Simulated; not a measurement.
# Ga₂AsP: a normal mode against strain

A grid of calculations on Ga₂AsP (R3m, No. 160; 4 atoms in the cell), to see where the energy is lowest and how it rises around there.

Method: DFT PBE, scalar-relativistic, plane waves, PAW.

2 further runs of the same task are left out: 2 set aside as unsound or not needed.

### Step 1. Starting point

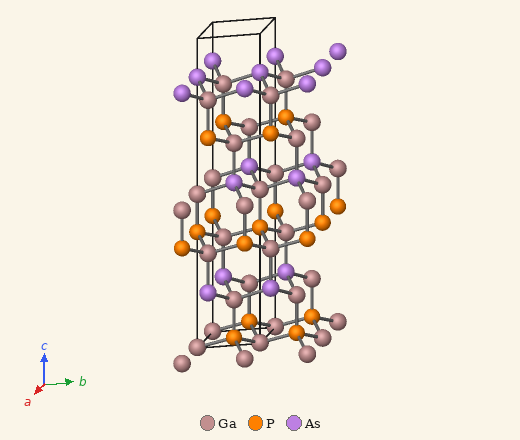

Start, viewed slightly off an axis; gallium pink, phosphorus orange, arsenic purple. 2×2×1 cells are drawn. The cell drawn here is the conventional one.

As a file:

```
CELL_PARAMETERS angstrom
1.98836 1.14798 6.49801
-1.98836 1.14798 6.49801
0.00000 -2.29597 6.49801
ATOMIC_POSITIONS crystal
Ga 0.99746 0.99746 0.99746
Ga 0.50263 0.50263 0.50263
P 0.62505 0.62505 0.62505
As 0.12486 0.12486 0.12486
```

It goes back to an entry of the Materials Project, which need not be the stable form.

This cell was relaxed beforehand with the same method: volume 22.25 Å³/atom, gap on the mesh 0.73 eV.

### Step 2. Setting up the map

The energy is mapped over a normal mode and a strain (zone-centre modes of the cell shown).

First coordinate, amplitude of mode 7 (240 cm⁻¹), largest displacement in the unstrained cell: 5 values from −0.111 Å. Second coordinate, equal normal strain along x and y: 5 values from −4 to 4 %.

Nothing else is relaxed (the pattern is fixed in fractional coordinates). Energies count from the relaxed high-symmetry cell. Points are written as (first, second).

The modes come from a phonon run on the reference cell, made beforehand.

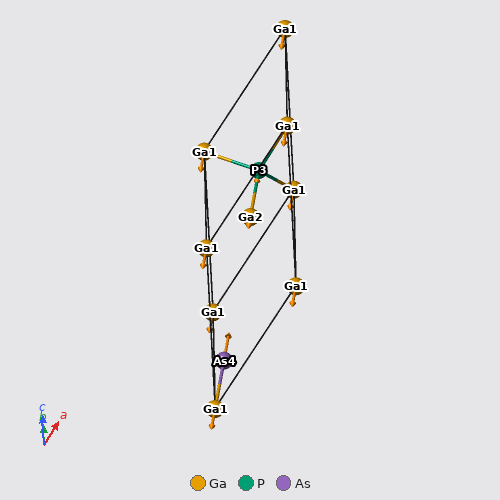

The reference structure; orange arrows give the pattern of the mode.

The patterns, per unit of each coordinate (Å):

```csv
atom,x1,y1,z1
Ga1,0.000,0.000,-0.658
Ga2,0.000,0.000,-0.246
P3,0.000,0.000,-0.384
As4,0.000,0.000,1.000
```

Below, 8 of the grid's runs; all are launched alike.

### Step 3. Grid point (0.111 Å, 0 %)

Contents of input.yaml:

```yaml
crystal:
  lattice:
    - [1.9883644758, 1.1479827653, 6.4980099556]
    - [-1.9883644758, 1.1479827653, 6.4980099556]
    - [0.0, -2.2959655307, 6.4980099556]
  atoms:
    - { symbol: Ga, position: [0.9937130678, 0.9937130678, 0.9937130678] }
    - { symbol: Ga, position: [0.5012299392, 0.5012299392, 0.5012299392] }
    - { symbol: P, position: [0.6228677267, 0.6228677267, 0.6228677267] }
    - { symbol: As, position: [0.1305507046, 0.1305507046, 0.1305507046] }
basis:
  ecutwfc: 420
kpoints:
  mp_grid: { grid: [9, 9, 9] }
hamiltonian:
  xc: pbe
  pseudopotentials: { kind: paw, paw: { folder: soft_1 } }
scf:
  occupations: { method: gaussian, width: 0.05 }
output:
  forces: true
  stress: true
  eigenvalues: true
```

Launch:

```sh
> dft run input.yaml --threads 1 --pin off --max-ram 2048MiB --backend cpu --events-out ev --progress --plain --runs-dir out
```

Log, shortened:

```text
Warning: RAYON_NUM_THREADS=1 ignored (pool sized by the plan → 1); use --threads N
[...]
Pseudopotentials: kind: paw
Pseudopotential: Ga, paw, valence charge 13, recommended cutoff 420 eV (normal), <dir>
Pseudopotential: P, paw, valence charge 5, recommended cutoff 420 eV (normal), <dir>
Pseudopotential: As, paw, valence charge 15, recommended cutoff 420 eV (normal), <dir>
Functional definition: PBE
[...]
Crystal: 4 atoms, lattice volume = 88.994 Å³
Basis set: ecut = 420 eV, 1755 PW (Γ), FFT grids on a1−a3, a2−a3, a3, exchange–correlation on 54×54×96 points (8 copies of the dense FFT grid, shifted against one another)
Bands: 28, of which v1, the nominal top of the filled ones, is band 23 counted from 1 (22 counted from 0)
Symmetry: 6 space group operations
Space group: R3m (ITA 160), of the structure as read, at distance tolerance 4.5e-5 Å
k-points: 85 of 729 (time reversal used)
[...]
SCF iter   1: F=—  HF=-13179.522710 eV  |F-HF|=—  |Δ(HF+E_count)|=         —  Δρ=4.47e-2  dr2=1.29e0  ethr=3.10e-3  ⟨swp⟩=6.9  Hψ=11203  notcnv=0
[...]
SCF iter   9: F=-13179.266989 eV  HF=-13179.266989 eV  |F-HF|=2.52e-9  |Δ(HF+E_count)|=   1.43e-6  Δρ=6.66e-6  dr2=3.69e-8  ethr=2.17e-10  ⟨swp⟩=8.0  Hψ=11398  notcnv=0
[...]
SCF converged after 9 iterations
Free energy (F): -13179.266989 eV
[...]
E sigma→0 (E₀):  -13179.266989 eV
Fermi energy:    7.543632 eV
[...]
--- Forces (eV/Å), atoms counted from 1 ---
  atom   1  Ga     0.00000000    -0.00000000     0.77030480
  atom   2  Ga     0.00000000    -0.00000000     0.34623652
  atom   3  P      0.00000000    -0.00000000     0.28750698
  atom   4  As    -0.00000000     0.00000000    -1.40406494
[...]
--- Stress (GPa, compression-positive) ---
        1.401039       0.000000       0.000000
        0.000000       1.401039       0.000000
        0.000000       0.000000      -0.891218
  P = ⅓ Tr σ = 0.6370 GPa (6.370 kbar)
--- Band table (eV; the first three rows and the last of 85) ---
  k-point 0: bands = ["-27.8782", "-27.8782", "-27.8680", "-27.8645", "-27.8645", "-7.6746", "-7.6310", "-7.6310", "-7.5830", "-7.5680", "-7.5680", "-7.5336", "-7.5336", "-7.4568", "-7.4568", "-5.3523", "-3.5843", "0.9054", "5.8244", "5.8244", "6.9583", "6.9583", "7.2502", "7.8371", [...]
[...]
```

It took 12 s on 1 thread of Intel Xeon Platinum 8488C (Sapphire Rapids), shared host; peak memory 0.51 GiB.

That is 127 meV from the zero.

### Step 4. The run at (−0.111 Å, 0 %)

Contents of input.yaml:

```yaml
crystal:
  lattice:
    - [1.9883644758, 1.1479827653, 6.4980099556]
    - [-1.9883644758, 1.1479827653, 6.4980099556]
    - [0.0, -2.2959655307, 6.4980099556]
  atoms:
    - { symbol: Ga, position: [1.0012090912, 1.0012090912, 1.0012090912] }
    - { symbol: Ga, position: [0.5040303294, 0.5040303294, 0.5040303294] }
    - { symbol: P, position: [0.6272365185, 0.6272365185, 0.6272365185] }
    - { symbol: As, position: [0.1191626026, 0.1191626026, 0.1191626026] }
basis:
  ecutwfc: 420
kpoints:
  mp_grid: { grid: [9, 9, 9] }
hamiltonian:
  xc: pbe
  pseudopotentials: { kind: paw, paw: { folder: soft_1 } }
scf:
  occupations: { method: gaussian, width: 0.05 }
output:
  forces: true
  stress: true
  eigenvalues: true
```

Launch:

```sh
> dft run input.yaml --threads 1 --pin off --max-ram 2048MiB --backend cpu --events-out ev --progress --plain --runs-dir out
```

Log, shortened:

```text
Warning: RAYON_NUM_THREADS=1 ignored (pool sized by the plan → 1); use --threads N
[...]
[... 5 set-up lines as earlier in the session ...]
[...]
Crystal: 4 atoms, lattice volume = 88.994 Å³
Basis set: ecut = 420 eV, 1755 PW (Γ), FFT grids on a1−a3, a2−a3, a3, exchange–correlation on 54×54×96 points (8 copies of the dense FFT grid, shifted against one another)
Bands: 28, of which v1, the nominal top of the filled ones, is band 23 counted from 1 (22 counted from 0)
[... 2 set-up lines as earlier in the session ...]
k-points: 85 of 729 (time reversal used)
[...]
SCF iter   1: F=—  HF=-13179.444810 eV  |F-HF|=—  |Δ(HF+E_count)|=         —  Δρ=4.41e-2  dr2=1.19e0  ethr=3.10e-3  ⟨swp⟩=7.0  Hψ=11754  notcnv=0
[...]
SCF iter   9: F=-13179.215623 eV  HF=-13179.215623 eV  |F-HF|=1.02e-8  |Δ(HF+E_count)|=   1.62e-6  Δρ=6.77e-6  dr2=4.46e-8  ethr=2.17e-10  ⟨swp⟩=11.8  Hψ=12286  notcnv=0
[...]
SCF converged after 9 iterations
Free energy (F): -13179.215623 eV
[...]
E sigma→0 (E₀):  -13179.215623 eV
Fermi energy:    7.573601 eV
[...]
--- Forces (eV/Å), atoms counted from 1 ---
  atom   1  Ga     0.00000000     0.00000000    -1.55601653
  atom   2  Ga     0.00000000     0.00000000    -0.42913356
  atom   3  P      0.00000000     0.00000000    -0.27585138
  atom   4  As     0.00000000    -0.00000000     2.26097298
[...]
--- Stress (GPa, compression-positive) ---
       -1.140134       0.000000       0.000000
        0.000000      -1.140134      -0.000000
        0.000000      -0.000000       3.687293
  P = ⅓ Tr σ = 0.4690 GPa (4.690 kbar)
--- Band table (eV; the first three rows and the last of 85) ---
[... band rows left out ...]
[...]
```

Wall time 13 s (1 thread of Intel Xeon Platinum 8488C (Sapphire Rapids), shared host); peak memory 0.51 GiB.

That is 178 meV from the zero.

### Step 5. Point (−0.111 Å, 2 %)

input.yaml, as its differences from that of step 4:

```diff
@@ -2,5 +2,5 @@
   lattice:
-    - [1.9883644758, 1.1479827653, 6.4980099556]
-    - [-1.9883644758, 1.1479827653, 6.4980099556]
-    - [0.0, -2.2959655307, 6.4980099556]
+    - [2.0281317653, 1.1709424206, 6.4980099556]
+    - [-2.0281317653, 1.1709424206, 6.4980099556]
+    - [0.0, -2.3418848413, 6.4980099556]
   atoms:
```

Launch:

```sh
> dft run input.yaml --threads 1 --pin off --max-ram 2048MiB --backend cpu --events-out ev --progress --plain --runs-dir out
```

Log, shortened:

```text
[...]
SCF converged after 9 iterations
Free energy (F): -13179.155163 eV
[...]
E sigma→0 (E₀):  -13179.155163 eV
Fermi energy:    6.927674 eV
[...]
--- Forces (eV/Å), atoms counted from 1 ---
  atom   1  Ga     0.00000000     0.00000000    -1.67001926
  atom   2  Ga     0.00000000     0.00000000    -0.54286884
  atom   3  P     -0.00000000     0.00000000    -0.15478653
  atom   4  As     0.00000000    -0.00000000     2.36763756
[...]
--- Stress (GPa, compression-positive) ---
       -4.114373       0.000000       0.000000
        0.000000      -4.114373      -0.000000
        0.000000      -0.000000       2.977314
  P = ⅓ Tr σ = -1.7505 GPa (-17.505 kbar)
--- Band table (eV; the first three rows and the last of 85) ---
  k-point 0: bands = ["-28.3183", "-28.3021", "-28.3021", "-28.2878", "-28.2878", "-8.2369", "-8.1223", "-8.1223", "-8.0771", "-8.0771", "-7.9374", "-7.9070", "-7.9070", "-7.8533", "-7.8533", "-5.5504", "-3.6381", "-0.0117", "5.3775", "5.3775", "6.2288", "6.7663", "6.7663", "7.0838", [...]
[...]
```

Wall time 13 s (1 thread of Intel Xeon Platinum 8488C (Sapphire Rapids), shared host); peak memory 0.48 GiB.

That is 238 meV from the zero.

### Step 6. Point (0.000 Å, 2 %)

Contents of input.yaml:

```yaml
crystal:
  lattice:
    - [2.0281317653, 1.1709424206, 6.4980099556]
    - [-2.0281317653, 1.1709424206, 6.4980099556]
    - [0.0, -2.3418848413, 6.4980099556]
  atoms:
    - { symbol: Ga, position: [0.9974610795, 0.9974610795, 0.9974610795] }
    - { symbol: Ga, position: [0.5026301343, 0.5026301343, 0.5026301343] }
    - { symbol: P, position: [0.6250521226, 0.6250521226, 0.6250521226] }
    - { symbol: As, position: [0.1248566536, 0.1248566536, 0.1248566536] }
basis:
  ecutwfc: 420
kpoints:
  mp_grid: { grid: [9, 9, 9] }
hamiltonian:
  xc: pbe
  pseudopotentials: { kind: paw, paw: { folder: soft_1 } }
scf:
  occupations: { method: gaussian, width: 0.05 }
output:
  forces: true
  stress: true
  eigenvalues: true
```

Launch:

```sh
> dft run input.yaml --threads 1 --pin off --max-ram 2048MiB --backend cpu --events-out ev --progress --plain --runs-dir out
```

Log, shortened:

```text
[...]
SCF converged after 10 iterations
Free energy (F): -13179.354813 eV
[...]
E sigma→0 (E₀):  -13179.354813 eV
Fermi energy:    6.845449 eV
[...]
--- Forces (eV/Å), atoms counted from 1 ---
  atom   1  Ga     0.00000000     0.00000000    -0.10632366
  atom   2  Ga     0.00000000     0.00000000    -0.15249609
  atom   3  P     -0.00000000    -0.00000000     0.09902639
  atom   4  As     0.00000000    -0.00000000     0.15978264
[...]
--- Stress (GPa, compression-positive) ---
       -3.301904       0.000000       0.000000
        0.000000      -3.301904      -0.000000
        0.000000      -0.000000      -0.671640
  P = ⅓ Tr σ = -2.4251 GPa (-24.251 kbar)
--- Band table (eV; the first three rows and the last of 85) ---
  k-point 0: bands = ["-28.3099", "-28.3064", "-28.3064", "-28.2995", "-28.2995", "-8.1219", "-8.0704", "-8.0704", "-8.0171", "-8.0171", "-7.9519", "-7.9094", "-7.9094", "-7.8505", "-7.8505", "-5.5214", "-3.7337", "0.2911", "5.3756", "5.3756", "6.5478", "6.6189", "6.6189", "7.0682", [...]
[...]
```

Wall time 15 s (1 thread of Intel Xeon Platinum 8488C (Sapphire Rapids), shared host); peak memory 0.52 GiB.

That is 39 meV from the zero.

[end of part 1 of 2]
